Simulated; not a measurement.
# Sb vacancy in SrMg₂Sb₂: how the atoms around it move

A Sb vacancy in SrMg₂Sb₂, a crystal with space group P3̄m1: charge state +2, in a supercell of 39 atoms whose total spin moment was set to 1 μB. The atoms were relaxed with PBEsol.

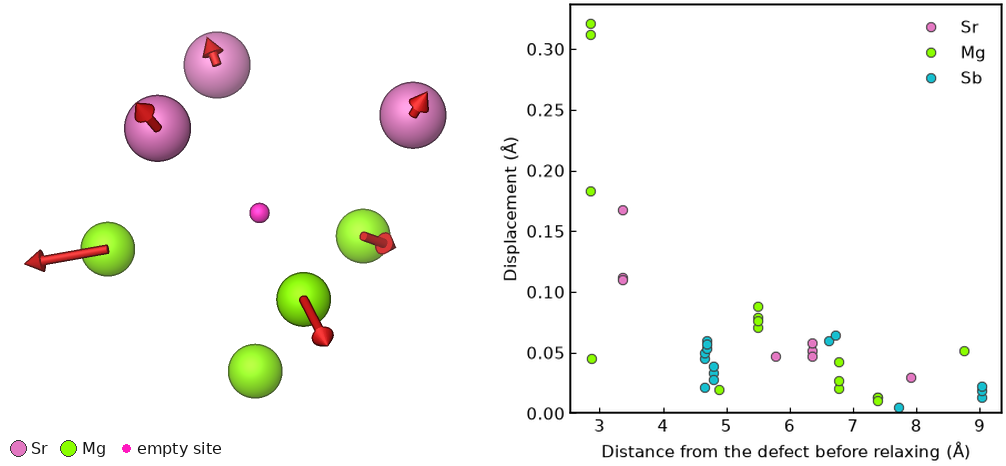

Left: the surroundings of the defect before relaxing, with arrows 5 times as long as the displacements. Right: how far each atom moves.

The nearest neighbours of the empty site are four Mg. Their distance from it grows from 2.86 to 3.07 Å on average. The largest displacement is 0.32 Å; beyond 4.7 Å, half the shortest distance between a defect and its periodic image, no atom moves by more than 0.09 Å.

Measured cost: 3 min on 4 threads of Arm Neoverse V2, shared host (relaxation of atoms, PBEsol, spin-polarised, Sr8Mg16Sb15, 39 atoms, charge +2, k-mesh 1×1×1, cutoff 420 eV).
